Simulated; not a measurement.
## Bands, cutoff and cost in G0W0 for BaTiO3 (P4mm)

Aim: see how the G0W0 gap of BaTiO3 (P4mm) on PBE moves with empty bands and screening cutoff, and what each rung costs.

Calculated with an electronic-structure code; G0W0 on PBE, plane waves, PAW.

## Step 1: Starting point

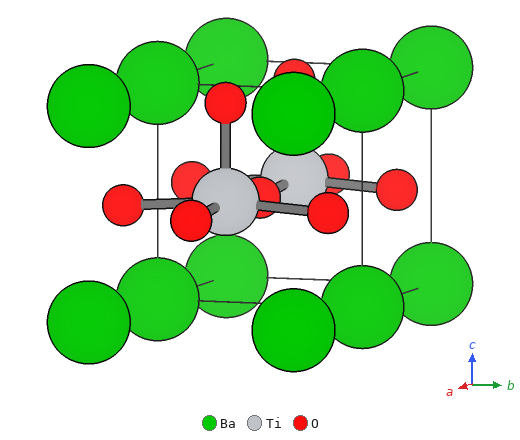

The starting structure, seen slightly off an axis (barium green, titanium light grey, oxygen red). 2×1×1 cells are drawn. Some periodic images of atoms are drawn too.

The cell and positions come from the Crystallography Open Database and are kept as given unless a step says otherwise. Spin-orbit coupling is left out unless a step names it. The default PAW set here is soft_2. Its files were made with PBE.

## Step 2: 67 empty bands, screening to 60 eV

Now the one-shot GW correction: screening in the RPA, then the self-energy of the levels asked for.

Contents of input.yaml:

```yaml
crystal:
  lattice:
    - [3.99048, 0.0, 0.0]
    - [0.0, 3.99048, 0.0]
    - [0.0, 0.0, 4.02303]
  atoms:
    - { symbol: Ba, position: [0.0, 0.0, 0.0] }
    - { symbol: Ti, position: [0.5, 0.5, 0.522] }
    - { symbol: O, position: [0.5, 0.5, 0.979] }
    - { symbol: O, position: [0.5, 0.0, 0.488] }
    - { symbol: O, position: [0.0, 0.5, 0.488] }
kpoints:
  mp_grid: { grid: [4, 4, 4] }
hamiltonian:
  xc: pbe
scf:
  occupations: { method: fixed }
gw:
  n_empty_bands: 67
  ecut_chi: 60
  qp_bands: [v2, c2]
  qp_kpoints: band_edges
  screening: { model: contour_deformation }
```

Started as:

```console
> dft run input.yaml --threads 3 --pin off --max-ram 92160MiB --backend cuda --events-out ev --progress --plain --runs-dir out --devices 1 --max-vram 13GiB
```

Numbers of over 12 decimals in the logs are rounded to 6 here.

The log of the run:

```text
GPUs: using 1 of 1 available (devices: 1).
Engine: dft, x86_64-unknown-linux-gnu
Pseudopotentials: kind: paw
Pseudopotential: Ba, paw, valence charge 10, recommended cutoff 420 eV (normal), Ba.paw
Pseudopotential: Ti, paw, valence charge 12, recommended cutoff 420 eV (normal), Ti.paw
Pseudopotential: O, paw, valence charge 6, recommended cutoff 420 eV (normal), O.paw
Functional definition: PBE
  parameter kappa = 0.804
  parameter beta = 0.066725
  exchange = pbe_x(kappa = kappa, mu = beta*pi^2/3)
  correlation = pbe_c(beta = beta)
device memory: the entry about to start is reckoned to put 0.7 GiB on a device that reports 24.4 GiB free (of which the cap on the GPU budget leaves the run 13.0 GiB)
GPU FFT provider: cuFFT
GPU libraries: cuBLAS 13.8.2, cuFFT 12.4.0, cuSOLVER 12.3.4
Crystal: 5 atoms, lattice volume = 64.062 Å³
Basis set: ecut = 420 eV, 1245 PW (Γ)
Bands: 25, of which v1, the nominal top of the filled ones, is band 20 counted from 1 (19 counted from 0)
Symmetry: 8 space group operations
Space group: P4mm (ITA 99), of the structure as read, at distance tolerance 4.0e-5 Å
k-points: 18 of 64 (time reversal used)
Non-local potential: Ba, projectors of the file, l = 0: 3, l = 1: 2, l = 2: 2, l = 3: 2
Non-local potential: Ti, projectors of the file, l = 0: 3, l = 1: 2, l = 2: 3, l = 3: 1
Non-local potential: O, projectors of the file, l = 0: 2, l = 1: 2, l = 2: 1
PAW form: soft (Blöchl's): semilocal exchange-correlation on the pseudo side does not see the compensation charge
PAW one-centre angular grid: Ba, 194 points (default); XC on 64 Gauss nodes
PAW one-centre angular grid: Ti, 590 points (default); XC on 64 Gauss nodes
PAW one-centre angular grid: O, 110 points (default); XC on 64 Gauss nodes
Initial density: superposition of atomic densities (neutral atoms: chi_scale 0, normalization atom), corrected by the library's trained network
Initial wavefunctions: pseudopotential atomic-orbital guess
GPU buffer pool allocated for 19683 grid points (all kernels)
GPU transforms: local potential and band sums: pruned to the plane-wave sphere, on 27×27×27
Functional: x = pbe(κ = 0.804, μ = 0.219515), c = pbe(β = 0.066725)
SCF iter   1: F=—  HF=-10159.571982 eV  |F-HF|=—  |Δ(HF+E_count)|=         —  Δρ=1.34e-3  dr2=5.52e-4  ethr=1.77e-3  ⟨swp⟩=4.3  Hψ=1920  notcnv=0  defer=19
preconditioner: auto → Resta (q_TF=auto, 2.522 Å⁻¹)  ε∞=5.8  [insulator: Δε(μ)=1.844 eV  Ē_g=12.013 eV  n_scr=18 (ndim 8)  ℏωp=26.2 eV  f_vac=0.000  ε∞_Penn≈5.8]
SCF iter   2: F=—  HF=-10159.572304 eV  |F-HF|=—  |Δ(HF+E_count)|=   3.21e-4  Δρ=7.47e-4  dr2=1.74e-4  ethr=1.38e-6  ⟨swp⟩=2.2  Hψ=997  notcnv=0  defer=50
SCF iter   3: F=—  HF=-10159.572411 eV  |F-HF|=—  |Δ(HF+E_count)|=   1.07e-4  Δρ=3.94e-4  dr2=5.67e-5  ethr=4.36e-7  ⟨swp⟩=2.0  Hψ=645  notcnv=0  defer=50
SCF iter   4: F=—  HF=-10159.572459 eV  |F-HF|=—  |Δ(HF+E_count)|=   4.82e-5  Δρ=6.43e-5  dr2=2.95e-6  ethr=1.42e-7  ⟨swp⟩=2.7  Hψ=800  notcnv=0  defer=19
SCF iter   5: F=—  HF=-10159.572460 eV  |F-HF|=—  |Δ(HF+E_count)|=   4.56e-7  Δρ=4.07e-5  dr2=8.51e-7  ethr=7.37e-9  ⟨swp⟩=2.1  Hψ=671  notcnv=0  defer=19
SCF iter   6: F=—  HF=-10159.572460 eV  |F-HF|=—  |Δ(HF+E_count)|=   6.43e-8  Δρ=1.41e-5  dr2=1.26e-7  ethr=2.13e-9  ⟨swp⟩=2.0  Hψ=704  notcnv=0  defer=20
SCF iter   7: F=-10159.572460 eV  HF=-10159.572460 eV  |F-HF|=4.01e-9  |Δ(HF+E_count)|=   4.38e-8  Δρ=3.69e-6  dr2=9.00e-9  ethr=2.50e-10  ⟨swp⟩=8.0  Hψ=1789  notcnv=0
SCF 1 converged in 7 iterations: F = -10159.572460 eV  dr2 = 9.00e-9
  greatest PAW one-centre occupation: 0.999 electrons in one spin orbital (limit 2), on the Ti atom at site 1 (counted from 0), in its partial waves of l = 0
device memory: the entry about to start is reckoned to put 0.7 GiB on a device that reports 24.4 GiB free (of which the cap on the GPU budget leaves the run 13.0 GiB)
NSCF: frozen V_eff on 18 k-points, pencils in batches of 32, up to order 100
the band table was solved once the SCF had ended and its energy, with any forces and stress, was formed, with the checks that follow a solve (1968 applications of the Hamiltonian). They found nothing against the state; the energy, forces and stress were not computed again (output.eigenvalues in the input reference)
device memory: the entry about to start is reckoned to put 1.8 GiB on a device that reports 24.4 GiB free (of which the cap on the GPU budget leaves the run 13.0 GiB)
NSCF: frozen V_eff on 18 k-points
G₀W₀ screening: q 1/18
[... further progress lines ...]
SCF converged after 7 iterations
Free energy (F): -10159.572460 eV
Harris-Foulkes:  -10159.572460 eV  (|F-HF|=4.01e-9)
Internal energy: -10159.572460 eV  (E = F + TS)
E sigma→0 (E₀):  -10159.572460 eV
Fermi energy:    10.401152 eV
--- Per-component energies (eV) ---
  E_band       = -138.970659
  E_kinetic    = 971.278895
  E_local      = -2105.557663  (includes V_loc(G=0)·N_el)
  E_nonlocal   = 203.735414
  E_hartree    = 823.703785
  E_xc         = -491.767780
  E_vxc        = -546.540323  (∫ρ·V_xc dr)
  E_paw        = -6744.795997  (= ΣΔE_a)
  E_vpaw       = -309.301594  (= ΣTr[D̂ρ^β])
  E_aug_tail   = 0.007467  (compensation charges beyond the density's cutoff)
  E_ewald      = -2816.176581
  E_smearing   = -0.000000  (= −TS)
  E_closure    = 0.000000  (closes the sum)
  Σ components = -10159.572460   (vs F -10159.572460, Δ=0.00e0)
--- Band table (eV; the first three rows and the last of 18) ---
  k-point 0: bands = [... 16 lower, 9.2045, 9.9824, 10.0558, 10.0558, 12.2569, 12.6243, 12.6243, 14.5043, ... 1 higher]
  k-point 1: bands = [... 16 lower, 8.8021, 9.1070, 9.8808, 9.8808, 12.3201, 13.3860, 13.3860, 14.5019, ... 1 higher]
  k-point 2: bands = [... 16 lower, 8.4624, 8.4875, 9.7218, 9.7218, 12.3859, 14.0720, 14.0720, 14.5024, ... 1 higher]
  k-point 17: bands = [... 16 lower, 8.0166, 10.2263, 10.2263, 10.4012, 14.6387, 14.6512, 14.6512, 16.9142, ... 1 higher]
--- G₀W₀: contour deformation, 6 samples at zero and on the imaginary axis and 2 off it, 64 q-points, 67 empty bands' worth ---
  eigenvalues of the whole cell's RPA ε∞ on this k-mesh (on a slab, of 1 + 4πα/V) = 5.7207, 6.3340, 6.3340; static W/v taken at q = 0 is 0.163139
  bands read: the sum over 87 bands ends inside a degenerate multiplet in 1 slot, whose members it reads at an even weight; the widest, k=16: bands 87 to 88 (counted from 1) at 1/2 each
  gw.qp_kpoints: band_edges: 12 of 18 stored k-points solved, in 1 pass; an edge of the gap read off the rows below is read off those points alone
    valence top: of the k-points left out ik 13 came nearest to being solved in a further pass, in band 20 (counted from 1, as in the quasiparticle table): it holds the edge there only if its correction is more favourable than any solved in that band by at least 0.490 eV; those differ by 0.101 eV
    conduction bottom: of the k-points left out ik 4 came nearest to being solved in a further pass, in band 21 (counted from 1, as in the quasiparticle table): it holds the edge there only if its correction is more favourable than any solved in that band by at least 0.949 eV; those differ by 0.118 eV
  `?` marks the rows in doubt; gw_qp.tsv's column doubts and the gw_qp event give each row's grounds
    ik  band        ε_KS         Σx   Σc(E_QP)       V_xc       Z   E_QP_lin       E_QP  E_QP is
     0    19     10.0558   -25.5905     4.6149   -21.0461  0.7329    10.1263    10.1265  root
     0    20     10.0558   -25.5905     4.6149   -21.0461  0.7329    10.1263    10.1265  root
     0    21     12.2569   -12.5402    -6.0247   -20.2093  0.7423    13.9642    13.9013  root
     0    22     12.6243   -13.2576    -5.5917   -20.4864  0.7406    14.3250    14.2615  root
     1    19      9.8808   -25.6843     4.7986   -20.9172  0.7308     9.9122     9.9122  root
     1    20      9.8808   -25.6843     4.7986   -20.9172  0.7308     9.9122     9.9122  root
     1    21     12.3201   -12.6672    -6.1153   -20.4521  0.7398    14.0568    13.9897  root
     1    22     13.3860   -14.1315    -5.9484   -21.7920  0.7224    15.1833    15.0982  root
     2    19      9.7218   -25.7490     4.9373   -20.8096  0.7293     9.7196     9.7196  root
     2    20      9.7218   -25.7490     4.9373   -20.8096  0.7293     9.7196     9.7196  root
     2    21     12.3859   -12.8077    -6.2140   -20.7176  0.7370    14.1541    14.0818  root
     2    22     14.0720   -14.7309    -6.5208   -23.0247  0.7017    15.9616    15.8450  root ?
     3    19      9.6195   -25.1468     4.3982   -20.8148  0.7312     9.6856     9.6857  root
     3    20      9.7597   -25.8114     4.7833   -21.0749  0.7303     9.8064     9.8065  root
     3    21     12.6691   -13.3151    -5.7147   -20.6926  0.7384    14.3981    14.3318  root
     3    22     13.2008   -14.0373    -6.0097   -21.7242  0.7213    14.9583    14.8780  root
     6    19      9.3038   -25.4050     4.6346   -20.7792  0.7294     9.3126     9.3126  root
     6    20      9.4649   -25.8933     4.9376   -20.9637  0.7272     9.4728     9.4728  root
     6    21     12.7286   -13.3810    -5.8814   -20.9589  0.7355    14.4971    14.4251  root
     6    22     13.9614   -14.6777    -6.5374   -22.9345  0.6992    15.7921    15.6809  root ?
     8    19      9.5289   -25.2111     5.0322   -20.0947  0.7207     9.4446     9.4448  root
     8    20     10.1779   -25.7096     5.0779   -20.6254  0.7263    10.1716    10.1716  root
     8    21     14.0010   -14.6969    -6.6507   -23.0768  0.6970    15.8451    15.7302  root ?
     8    22     14.0963   -14.7060    -6.6223   -23.1084  0.7003    15.9956    15.8764  root ?
     9    19      9.4985   -25.4779     4.8076   -20.6655  0.7293     9.4936     9.4936  root
     9    20      9.9119   -25.4388     4.9727   -20.4562  0.7240     9.9020     9.9020  root
     9    21     13.1507   -13.7235    -6.0791   -21.5276  0.7283    14.9572    14.8758  root
     9    22     13.3760   -14.3013    -6.0049   -22.0315  0.7207    15.1886    15.1013  root
[...]
12    22     14.0404   -14.7005    -6.5585   -23.0146  0.7008    15.9102    15.7960  root ?
    14    19      9.8843   -25.2588     5.0884   -20.1273  0.7210     9.8413     9.8414  root
    14    20     10.2023   -25.7680     5.0804   -20.6912  0.7265    10.2060    10.2060  root
    14    21     14.2898   -14.6249    -6.8928   -23.2448  0.6912    16.1416    16.0170  root ?
    14    22     14.3103   -14.7175    -6.7745   -23.2686  0.6956    16.2115    16.0870  root ?
    15    19      9.3428   -25.2163     4.9595   -20.1479  0.7265     9.2336     9.2339  root
    15    20     10.3534   -25.7673     5.1155   -20.6660  0.7244    10.3676    10.3676  root
    15    21     14.0618   -14.7743    -6.5466   -23.0808  0.7004    15.9372    15.8217  root ?
    15    22     14.0618   -14.7743    -6.5466   -23.0808  0.7004    15.9372    15.8217  root ?
    16    19      9.6967   -25.2101     5.0367   -20.1070  0.7243     9.6302     9.6303  root
    16    20     10.3769   -25.8262     5.1167   -20.7336  0.7246    10.4010    10.4010  root
    16    21     14.3347   -14.7481    -6.7669   -23.2771  0.6938    16.2207    16.0968  root ?
    16    22     14.3347   -14.7481    -6.7669   -23.2771  0.6938    16.2207    16.0968  root ?
    17    19     10.2263   -25.8266     5.0828   -20.7575  0.7266    10.2399    10.2399  root
    17    20     10.4012   -25.8870     5.1186   -20.8018  0.7248    10.4345    10.4345  root
    17    21     14.6387   -14.6074    -7.2941   -23.6292  0.6782    16.5040    16.3665  root ?
    17    22     14.6512   -14.7347    -7.1282   -23.6315  0.6841    16.5624    16.4198  root ?
```

Elapsed: 20 s, on 1 × NVIDIA H100 80GB HBM3 (shared by 6 runs) with 3 threads of AMD EPYC 7R13 (Zen 3), shared host; peak memory 1.1 GiB; 22 s of CPU time.

Reading the cycles: dr2 is the Hartree energy of the density residual (eV), the measure of convergence; HF is the Harris–Foulkes estimate of the energy, which meets the free energy F at convergence.

Numbers from this step:

```
bands summed                                 : 87
RPA ε∞ on this mesh (eigenvalues)            : 5.721, 6.334, 6.334
plane waves in the screening matrix          : 81
q-points in the mesh                         : 64
G0W0 gap on the mesh                         : 3.467 eV
k of the valence top                         : -0.5, -0.5, -0.5
k of the conduction bottom                   : 0, 0, 0
starting gap on the mesh                     : 1.856 eV
Z at the valence top                         : 0.7248
Z at the conduction bottom                   : 0.7423
least direct G0W0 gap on the computed points : 3.775 eV
```

The gap on the mesh goes from 1.86 eV to 3.47 eV, a correction of +1.61 eV. Between the two edge states, bare exchange in place of the xc potential would open the gap by 12.75 eV, and correlation takes back 11.14 eV.

## Step 3: 191 empty bands, screening to 120 eV

Another rung: the empty bands reach about as high as the screening cutoff, so the two stay in balance.

input.yaml, as its differences from that of step 2:

```diff
@@ -18,4 +18,4 @@
 gw:
-  n_empty_bands: 67
-  ecut_chi: 60
+  n_empty_bands: 191
+  ecut_chi: 120
   qp_bands: [v2, c2]
```

The log of the run:

```text
GPUs: using 1 of 1 available (devices: 1).
[...]
GPU FFT provider: cuFFT
GPU libraries: cuBLAS 13.8.2, cuFFT 12.4.0, cuSOLVER 12.3.4
Crystal: 5 atoms, lattice volume = 64.062 Å³
Basis set: ecut = 420 eV, 1245 PW (Γ)
Bands: 25, of which v1, the nominal top of the filled ones, is band 20 counted from 1 (19 counted from 0)
Symmetry: 8 space group operations
[...]
k-points: 18 of 64 (time reversal used)
[...]
GPU buffer pool allocated for 19683 grid points (all kernels)
[...]
SCF iter   1: F=—  HF=-10159.571982 eV  |F-HF|=—  |Δ(HF+E_count)|=         —  Δρ=1.34e-3  dr2=5.52e-4  ethr=1.77e-3  ⟨swp⟩=4.3  Hψ=1920  notcnv=0  defer=19
[...]
SCF iter   7: F=-10159.572460 eV  HF=-10159.572460 eV  |F-HF|=4.01e-9  |Δ(HF+E_count)|=   4.38e-8  Δρ=3.69e-6  dr2=9.00e-9  ethr=2.50e-10  ⟨swp⟩=8.0  Hψ=1789  notcnv=0
SCF 1 converged in 7 iterations: F = -10159.572460 eV  dr2 = 9.00e-9
[...]
NSCF: frozen V_eff on 18 k-points, pencils in batches of 32, up to order 100
[...]
NSCF: frozen V_eff on 18 k-points
G₀W₀ screening: q 1/18
[... further progress lines ...]
SCF converged after 7 iterations
Free energy (F): -10159.572460 eV
[...]
Internal energy: -10159.572460 eV  (E = F + TS)
E sigma→0 (E₀):  -10159.572460 eV
Fermi energy:    10.401152 eV
[...]
--- Band table (eV; the first three rows and the last of 18) ---
  k-point 0: bands = [... 16 lower, 9.2045, 9.9824, 10.0558, 10.0558, 12.2569, 12.6243, 12.6243, 14.5043, ... 1 higher]
  k-point 1: bands = [... 16 lower, 8.8021, 9.1070, 9.8808, 9.8808, 12.3201, 13.3860, 13.3860, 14.5019, ... 1 higher]
  k-point 2: bands = [... 16 lower, 8.4624, 8.4875, 9.7218, 9.7218, 12.3859, 14.0720, 14.0720, 14.5024, ... 1 higher]
  k-point 17: bands = [... 16 lower, 8.0166, 10.2263, 10.2263, 10.4012, 14.6387, 14.6512, 14.6512, 16.9142, ... 1 higher]
[...]
0    19     10.0558   -25.5905     4.2863   -21.0461  0.7255     9.7965     9.7977  root
     0    20     10.0558   -25.5905     4.2863   -21.0461  0.7255     9.7965     9.7977  root
     0    21     12.2569   -12.5402    -6.4625   -20.2093  0.7369    13.4935    13.4635  root
     0    22     12.6243   -13.2576    -6.0170   -20.4864  0.7350    13.8665    13.8362  root
     1    19      9.8808   -25.6843     4.4792   -20.9172  0.7237     9.5912     9.5929  root
     1    20      9.8808   -25.6843     4.4792   -20.9172  0.7237     9.5912     9.5929  root
     1    21     12.3201   -12.6672    -6.5554   -20.4521  0.7343    13.5814    13.5496  root
     1    22     13.3860   -14.1315    -6.3821   -21.7920  0.7160    14.7061    14.6644  root
[...]
17    19     10.2263   -25.8266     4.7833   -20.7575  0.7187     9.9388     9.9405  root
    17    20     10.4012   -25.8870     4.8214   -20.8018  0.7164    10.1359    10.1373  root
    17    21     14.6387   -14.6074    -7.7383   -23.6292  0.6705    15.9917    15.9222  root
    17    22     14.6512   -14.7347    -7.5667   -23.6315  0.6765    16.0533    15.9813  root
```

Wall time 21 s (1 × NVIDIA H100 80GB HBM3 (shared by 6 runs) with 3 threads); peak memory 1.3 GiB; 27 s of CPU time.

Numbers from this step:

| Item | Value |
| --- | --- |
| bands summed | 211 |
| RPA ε∞ on this mesh (eigenvalues) | 5.654, 6.265, 6.265 |
| plane waves in the screening matrix | 179 |
| q-points in the mesh | 64 |
| G0W0 gap on the mesh | 3.326 eV |
| k of the valence top | -0.5, -0.5, -0.5 |
| k of the conduction bottom | 0, 0, 0 |
| starting gap on the mesh | 1.856 eV |
| Z at the valence top | 0.7164 |
| Z at the conduction bottom | 0.7369 |
| least direct G0W0 gap on the computed points | 3.666 eV |

Against the run with 4×4×4 mesh, 67 empty bands, screening to 60 eV, the gap moves by −0.14 eV.

## Step 4: 411 empty bands, screening to 200 eV

input.yaml, as its differences from that of step 3:

```diff
@@ -18,4 +18,4 @@
 gw:
-  n_empty_bands: 191
-  ecut_chi: 120
+  n_empty_bands: 411
+  ecut_chi: 200.0
   qp_bands: [v2, c2]
```

The log of the run:

```text
GPUs: using 1 of 1 available (devices: 1).
[...]
GPU FFT provider: cuFFT
GPU libraries: cuBLAS 13.8.2, cuFFT 12.4.0, cuSOLVER 12.3.4
Crystal: 5 atoms, lattice volume = 64.062 Å³
Basis set: ecut = 420 eV, 1245 PW (Γ)
Bands: 25, of which v1, the nominal top of the filled ones, is band 20 counted from 1 (19 counted from 0)
Symmetry: 8 space group operations
[...]
k-points: 18 of 64 (time reversal used)
[...]
1    22     13.3860   -14.1315    -6.6022   -21.7920  0.7125    14.4719    14.4444  root
[...]
17    19     10.2263   -25.8266     4.5438   -20.7575  0.7140     9.6951     9.7010  root
    17    20     10.4012   -25.8870     4.5827   -20.8018  0.7115     9.8931     9.8986  root
    17    21     14.6387   -14.6074    -7.9654   -23.6292  0.6656    15.7405    15.6951  root
    17    22     14.6512   -14.7347    -7.7972   -23.6315  0.6723    15.7975    15.7508  root
[key lines of the parts left out:]
SCF converged after 7 iterations
Free energy (F): -10159.572460 eV
Fermi energy:    10.401152 eV
```

Elapsed: 36 s, on 1 × NVIDIA H100 80GB HBM3 (shared by 6 runs) with 3 threads; peak memory 1.8 GiB; 49 s of CPU time.

This step gave:

```yaml
bands_summed: 431
rpa_eps_infinity_on_this_mesh_eigenvalues: 5.636, 6.245, 6.245
plane_waves_in_the_screening_matrix: 437
g0w0_gap_on_the_mesh: 3.374 eV
k_of_the_valence_top: -0.5, -0.5, -0.5
k_of_the_conduction_bottom: 0, 0, 0
starting_gap_on_the_mesh: 1.856 eV
least_direct_g0w0_gap_on_the_computed_points: 3.723 eV
```

Against the run with 4×4×4 mesh, 191 empty bands, screening to 120 eV, the gap moves by +0.05 eV.

(Continued in part 2 of 2.)

[Paths, hosts, dates, memory and timing lines, banners, echoed tables and standing remarks are left out of the program output.]

[Logs are printed without paths, hosts, clocks, repeated set-up lines and the standing remarks that a program may print on its own settings, such as how far it seeks lower states.]

[Runs of the session that timed out or met a known fault of the program may be left out.]

[Cells called generated may have been cut or substituted from an entry of the Crystallography Open Database or the Materials Project.]

[Hosts, paths, dates, database ids (printed as entryN), source tags and the programs' standing remarks are cut or masked in the printed files.]
